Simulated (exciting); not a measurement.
# Y2CN2O2: the O K edge from the Bethe–Salpeter equation

Wanted: the near-edge spectrum and the bound core excitons at the O K edge of Y2CN2O2.

Program: exciting sodium. Level of theory: X-ray absorption, core-level Bethe-Salpeter equation, exchange and statically screened direct term, Tamm-Dancoff, all-electron LAPW+lo LDA. Results are calculated unless marked as measured.

## (1) Set-up

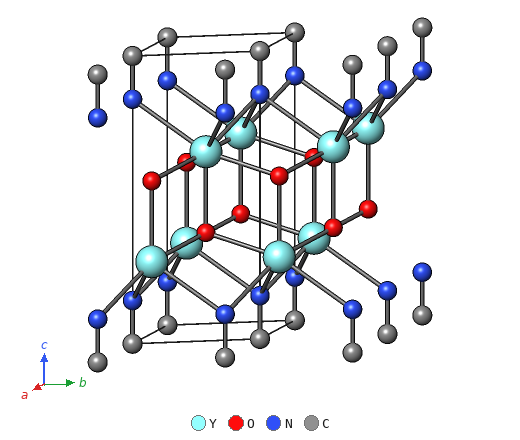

Start, viewed slightly off an axis; yttrium teal, oxygen red, nitrogen blue, carbon grey. 2×2×1 cells are drawn. Some periodic images of atoms are drawn too.

Structure file:

```cif
data_structure
_symmetry_space_group_name_H-M 'P-3m1'
_symmetry_Int_Tables_number 164
_cell_length_a 3.6990
_cell_length_b 3.6990
_cell_length_c 8.1689
_cell_angle_alpha 90.000
_cell_angle_beta 90.000
_cell_angle_gamma 120.000
_cell_volume 96.80
loop_
_atom_site_label
_atom_site_type_symbol
_atom_site_symmetry_multiplicity
_atom_site_Wyckoff_symbol
_atom_site_fract_x
_atom_site_fract_y
_atom_site_fract_z
_atom_site_occupancy
Y1 Y 2 d 0.66667 0.33333 0.32248 1
O1 O 2 d 0.66667 0.33333 0.60334 1
N1 N 2 c 0.00000 0.00000 0.84985 1
C1 C 1 a 0.00000 0.00000 0.00000 1
```

Differences between curves are given as r.m.s. difference over r.m.s. height.

## (2) The self-consistent potential

The species files are the program's own, with muffin-tin radii set in the input.

Contents of input.xml:

```
<input>
  <title>Y2CN2O2</title>
  <structure speciespath="." autormt="false" epslat="1.0e-5">
    <crystal>
      <basevect>6.9900763293 0.0000000000 0.0000000000</basevect>
      <basevect>-3.4950381646 6.0535836756 0.0000000000</basevect>
      <basevect>0.0000000000 0.0000000000 15.4368990958</basevect>
    </crystal>
    <species speciesfile="Y.xml" rmt="1.706">
      <atom coord="0.6666666667 0.3333333333 0.3224803200"/>
      <atom coord="0.3333333333 0.6666666667 0.6775196800"/>
    </species>
    <species speciesfile="O.xml" rmt="1.630">
      <atom coord="0.6666666667 0.3333333333 0.6033406700"/>
      <atom coord="0.3333333333 0.6666666667 0.3966593300"/>
    </species>
    <species speciesfile="N.xml" rmt="1.124">
      <atom coord="0.0000000000 0.0000000000 0.8498500600"/>
      <atom coord="0.0000000000 0.0000000000 0.1501499400"/>
    </species>
    <species speciesfile="C.xml" rmt="1.124">
      <atom coord="0.0000000000 0.0000000000 0.0000000000"/>
    </species>
  </structure>
  <groundstate do="fromscratch" xctype="LDA_PW" ngridk="5 5 2" rgkmax="6.5" gmaxvr="15" nempty="8" swidth="0.001" maxscl="100" epsengy="1e-5"/>
</input>
```

Command:

```console
$ OMP_NUM_THREADS=1 mpirun -n 4 exciting
```

The program printed:

```text
EXCITING SODIUM started
********************************************************************************
* Ground-state run starting from atomic densities                              *
********************************************************************************
+ Starting initialization                                                      +
 Lattice vectors (cartesian) :
      6.9900763293      0.0000000000      0.0000000000
     -3.4950381646      6.0535836756      0.0000000000
      0.0000000000      0.0000000000     15.4368990958
 Reciprocal lattice vectors (cartesian) :
      0.8988722027      0.5189641082     -0.0000000000
      0.0000000000      1.0379282164      0.0000000000
      0.0000000000     -0.0000000000      0.4070237985
 Unit cell volume                           :     653.2125698371
 Brillouin zone volume                      :       0.3797388858
 Species :    1 (Y)
     parameters loaded from                 :    Y.xml
     name                                   :    yttrium
     nuclear charge                         :     -39.00000000
     electronic charge                      :      39.00000000
     atomic mass                            :  162065.45020000
     muffin-tin radius                      :       1.70600000
     # of radial points in muffin-tin       :     400
     atomic positions (lattice) :
       1 :   0.66666667  0.33333333  0.32248032
       2 :   0.33333333  0.66666667  0.67751968
 Species :    2 (O)
     parameters loaded from                 :    O.xml
     name                                   :    oxygen
     nuclear charge                         :      -8.00000000
     electronic charge                      :       8.00000000
     atomic mass                            :   29165.12203000
     muffin-tin radius                      :       1.63000000
     # of radial points in muffin-tin       :     250
     atomic positions (lattice) :
       1 :   0.66666667  0.33333333  0.60334067
       2 :   0.33333333  0.66666667  0.39665933
 Species :    3 (N)
     parameters loaded from                 :    N.xml
     name                                   :    nitrogen
     nuclear charge                         :      -7.00000000
     electronic charge                      :       7.00000000
     atomic mass                            :   25532.72506000
     muffin-tin radius                      :       1.12400000
     # of radial points in muffin-tin       :     250
     atomic positions (lattice) :
       1 :   0.00000000  0.00000000  0.84985006
       2 :   0.00000000  0.00000000  0.15014994
 Species :    4 (C)
     parameters loaded from                 :    C.xml
     name                                   :    carbon
     nuclear charge                         :      -6.00000000
     electronic charge                      :       6.00000000
     atomic mass                            :   21894.16673000
     muffin-tin radius                      :       1.12400000
     # of radial points in muffin-tin       :     250
     atomic positions (lattice) :
       1 :   0.00000000  0.00000000  0.00000000
 Total number of atoms per unit cell        :       7
 Spin treatment                             :    spin-unpolarised
 Number of Bravais lattice symmetries       :      24
 Number of crystal symmetries               :      12
 k-point grid                               :       5    5    2
 Total number of k-points                   :      10
 k-point set is reduced with crystal symmetries
 R^MT_min * |G+k|_max (rgkmax)              :       6.50000000
 Species with R^MT_min                      :       3 (N)
 Maximum |G+k| for APW functions            :       5.78291815
 Maximum |G| for potential and density      :      15.00000000
 G-vector grid sizes                        :      36    36    75
 Total number of G-vectors                  :   37345
 Maximum angular momentum used for
     APW functions                          :       8
     computing H and O matrix elements      :       8
     potential and density                  :       8
     inner part of muffin-tin               :       2
 Total nuclear charge                       :    -114.00000000
 Total electronic charge                    :     114.00000000
 Total core charge                          :      66.00000000
 Total valence charge                       :      48.00000000
 Number of empty states                     :       8
 Total number of valence states             :      33
 Maximum Hamiltonian size                   :    2207
 Maximum number of plane-waves              :    2161
 Total number of local-orbitals             :      46
 Exchange-correlation type                  :       3
     Perdew-Wang, Phys. Rev. B 45, 13244 (1992)
 Smearing scheme                            :    Gaussian
 Smearing width                             :       0.00100000
 Using multisecant Broyden potential mixing
+ Ending initialization                                                        +
********************************************************************************
* Groundstate module started                                                   *
********************************************************************************
 Output level for this task is set to normal
+ Self-consistent loop started                                                 +
 Density and potential initialised from atomic data
+ SCF iteration number :    1                                                  +
 Total energy                               :     -7066.59840678
 _______________________________________________________________
 Fermi energy                               :         0.22947976
 Kinetic energy                             :      7268.59810566
 Coulomb energy                             :    -14088.02538468
 Exchange energy                            :      -237.47140591
 Correlation energy                         :        -9.69972184
 DOS at Fermi energy (states/Ha/cell)       :         0.00000000
 Electron charges :
     core                                   :        66.00000000
     core leakage                           :         0.00845799
     valence                                :        48.00000000
     interstitial                           :        17.08206182
     charge in muffin-tin spheres :
                  atom     1     Y          :        34.16974775
                  atom     2     Y          :        34.16974775
                  atom     3     O          :         7.91457965
                  atom     4     O          :         7.91457965
                  atom     5     N          :         4.69069129
                  atom     6     N          :         4.69069129
                  atom     7     C          :         3.36790079
     total charge in muffin-tins            :        96.91793818
     total charge                           :       114.00000000
 Estimated fundamental gap                  :         0.20763187
        valence-band maximum at    1      0.0000  0.0000  0.0000
     conduction-band minimum at    5      0.4000  0.2000  0.0000
[... further iterations ...]
| Convergence targets achieved. Performing final SCF iteration                 +
 Total energy                               :     -7060.50975181
 _______________________________________________________________
 Fermi energy                               :         0.28246908
 Kinetic energy                             :      7270.42189489
 Coulomb energy                             :    -14084.80568100
 Exchange energy                            :      -236.47257874
 Correlation energy                         :        -9.65338697
 DOS at Fermi energy (states/Ha/cell)       :         0.00000000
 Electron charges :
     core                                   :        66.00000000
     core leakage                           :         0.00841293
     valence                                :        48.00000000
     interstitial                           :        18.66711233
     charge in muffin-tin spheres :
                  atom     1     Y          :        34.34372958
                  atom     2     Y          :        34.34372958
                  atom     3     O          :         7.28642747
                  atom     4     O          :         7.28642747
                  atom     5     N          :         4.31788175
                  atom     6     N          :         4.31788175
                  atom     7     C          :         3.43681006
     total charge in muffin-tins            :        95.33288767
     total charge                           :       114.00000000
 Estimated fundamental gap                  :         0.13658256
        valence-band maximum at    1      0.0000  0.0000  0.0000
     conduction-band minimum at    1      0.0000  0.0000  0.0000
+ Self-consistent loop stopped                                                 +
 STATE.OUT is written
********************************************************************************
* Groundstate module stopped                                                   *
********************************************************************************
 Total time spent (seconds)                 :       575.05
- CAUTION! Warnings have been written in file WARNING.OUT !                    -
| EXCITING SODIUM stopped                                                      =
```

It took 9.6 min on 4 MPI ranks of Arm Neoverse V2, shared host.

The warnings file holds hints only, no warning.

The mesh shows a gap of 3.72 eV. Core levels (Dirac, from the valence top):

```csv
atom,level,energy (eV)
Y,2s1/2,-2299.0
Y,2p1/2,-2099.6
Y,2p3/2,-2023.0
Y,3s1/2,-359.5
Y,3p1/2,-286.1
Y,3p3/2,-274.1
Y,3d3/2,-144.4
Y,3d5/2,-142.3
O,1s1/2,-499.8
N,1s1/2,-371.3
C,1s1/2,-262.7
```

## (3) A richer basis for the empty states

Each species file gets more local orbitals, built from u and its energy derivative at 0.15 Ha and u at 0.9 Ha.

input.xml is that of step 2.

Contents of SPECIES.xml, added lines:

```
<lo l="L">  <!-- L = 0, 1, 2 -->
  <wf matchingOrder="0" trialEnergy="0.1500" searchE="false"/>
  <wf matchingOrder="1" trialEnergy="0.1500" searchE="false"/>
  <wf matchingOrder="0" trialEnergy="0.9000" searchE="false"/>
</lo>
```

Command:

```console
$ OMP_NUM_THREADS=1 mpirun -n 4 exciting
```

The program printed:

```text
EXCITING SODIUM started
********************************************************************************
* Ground-state run starting from atomic densities                              *
********************************************************************************
+ Starting initialization                                                      +
[... lattice and species ...]
 Spin treatment                             :    spin-unpolarised
 Number of Bravais lattice symmetries       :      24
[...]
+ Self-consistent loop stopped                                                 +
 STATE.OUT is written
********************************************************************************
* Groundstate module stopped                                                   *
********************************************************************************
 Total time spent (seconds)                 :       664.58
- CAUTION! Warnings have been written in file WARNING.OUT !                    -
| EXCITING SODIUM stopped                                                      =
[key lines of the parts left out:]
Total energy                               :     -7060.51040805
Fermi energy                               :         0.28257837
```

Wall time 11 min (4 MPI ranks).

Against the first ground state the total energy moves by -3 meV an atom and the gap by 0.00 eV.

(Part 1 of 3 ends here.)

[Banner, clock and machine lines of the logs are left out without a mark of their own.]

[Logs are printed without paths, hosts, clocks, repeated set-up lines and the standing remarks that a program may print on its own settings, such as how far it seeks lower states.]

[Hosts, paths, dates, database ids (printed as entryN), source tags and the programs' standing remarks are cut or masked in the printed files.]
